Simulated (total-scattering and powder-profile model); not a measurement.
# How small crystallites broaden the lines of Bi₂O₃

Bi₂O₃, orthorhombic, space group Pccn (No. 56), a = 4.955 Å, b = 12.730 Å and c = 5.585 Å. The lines were simulated for Cu Kα₁ radiation with everything equal but the crystallites: large ones, ones of 100 nm and 12 nm, and ones with a microstrain of 0.2 %. The left panel shows the shape that the simulation gives one line, without its neighbours; the right one shows the widths of all lines.

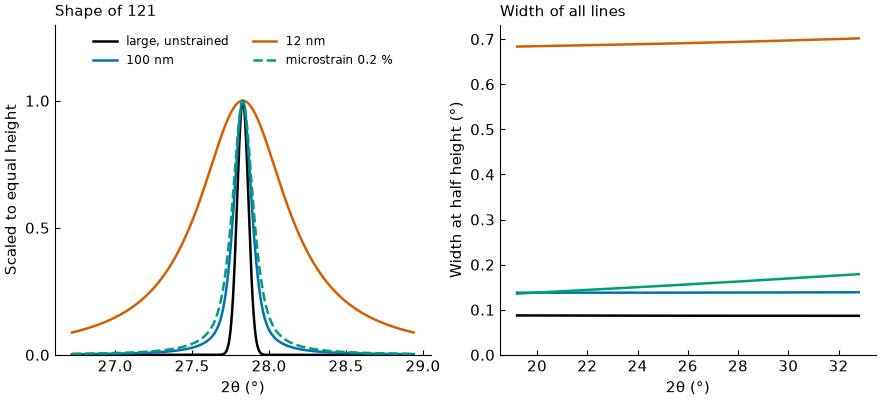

(121) at 27.8° is 0.087° wide for large, unstrained crystallites, which is the instrument's share, and 0.694° for crystallites of 12 nm. Scherrer's formula D = 0.9λ/(β cos θ), with the difference of 0.607° as β, gives 13.5 nm against the 12 nm put in; the two widths don't simply add, since the instrument's part is Gaussian and that of the size Lorentzian. Microstrain, a spread of the lattice constants, broadens lines by 4ε tan θ and so acts most at high angles (0.136° to 0.179° wide over this range at 0.2 %), while the size broadens them by 1/cos θ, nearly evenly at low angles. That difference tells the two apart.
